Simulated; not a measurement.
The input:

```
crystal:
  lattice:
    - [1.4566238964, -2.1722324122, 0.0]
    - [1.4566238964, 2.1722324122, 0.0]
    - [0.0, 0.0, 4.9602027233]
  atoms:
    - { symbol: Li, position: [0.5, 0.5, 0.5] }
    - { symbol: W, position: [0.0, 0.0, 0.0] }
basis:
  ecutwfc: 420
kpoints:
  mp_grid: { grid: [22, 22, 12] }
  band_path:
    path:
      - [[0.0, 0.0, 0.0], [-0.5, 0.5, 0.0], [-0.36241449, 0.63758551, 0.0]]
      - [[0.36241449, 0.36241449, 0.0], [0.0, 0.0, 0.0], [0.0, 0.0, 0.5], [0.36241449, 0.36241449, 0.5]]
      - [[-0.36241449, 0.63758551, 0.5], [-0.5, 0.5, 0.5], [-0.5, 0.5, 0.0]]
      - [[0.0, 0.0, 0.0], [0.0, 0.5, 0.0], [0.0, 0.5, 0.5], [0.0, 0.0, 0.5], [-0.5, 0.5, 0.5]]
    npoints: 14
hamiltonian:
  xc: pbe
scf:
  occupations: { method: gaussian, width: 0.1 }
  n_extra_bands: 6
output:
  forces: true
  stress: true
  eigenvalues: true
  populations: true
  dos: { projected: true, de: 0.02, nscf_kmesh: { grid: [27, 27, 15] } }
  bader: true
  write_density: true
  write_potential: true
  elf: true
  volumetric_format: npy
```

Run as:
```bash
dft run input.yaml --threads 1 --pin off --max-ram 2048MiB --backend cpu --events-out ev --progress --plain --runs-dir out
```

Predict the main features of the band structure and density of states. The path is Γ–Y–C0|Σ0–Γ–Z–A0|E0–T–Y|Γ–S–R–Z–T.

A metal: 3 bands cross the Fermi level along this path. Bands cross the Fermi level on Γ–Y, Y–C0, Σ0–Γ, Z–A0, E0–T, Γ–S, S–R, R–Z and Z–T, and not on Γ–Z and T–Y. At Γ the nearest levels lie 0.58 eV below and 1.99 eV above the Fermi level. The density of states at the Fermi level is about 1.2 per eV and cell (mean within 0.25 eV), or 0.62 per atom.

The structure is an invented one, so it need not be a known or stable phase. Spin-orbit coupling is left out, which matters for W.

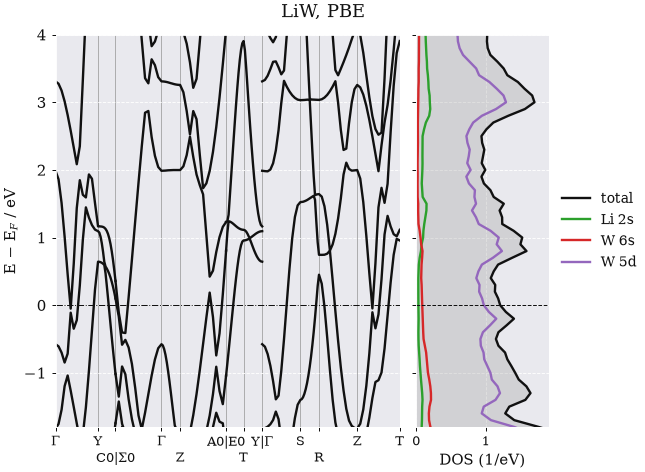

Band structure and density of states. Energies are counted from the Fermi level. The partial curves are projected on Löwdin-orthogonalised atomic shells.

The PBE single point behind this (2 atoms in its input) needed 62 s on one thread of Arm Neoverse V2, with a peak memory of 0.73 GiB. The host was shared, so the time is rough. The program was a development build.
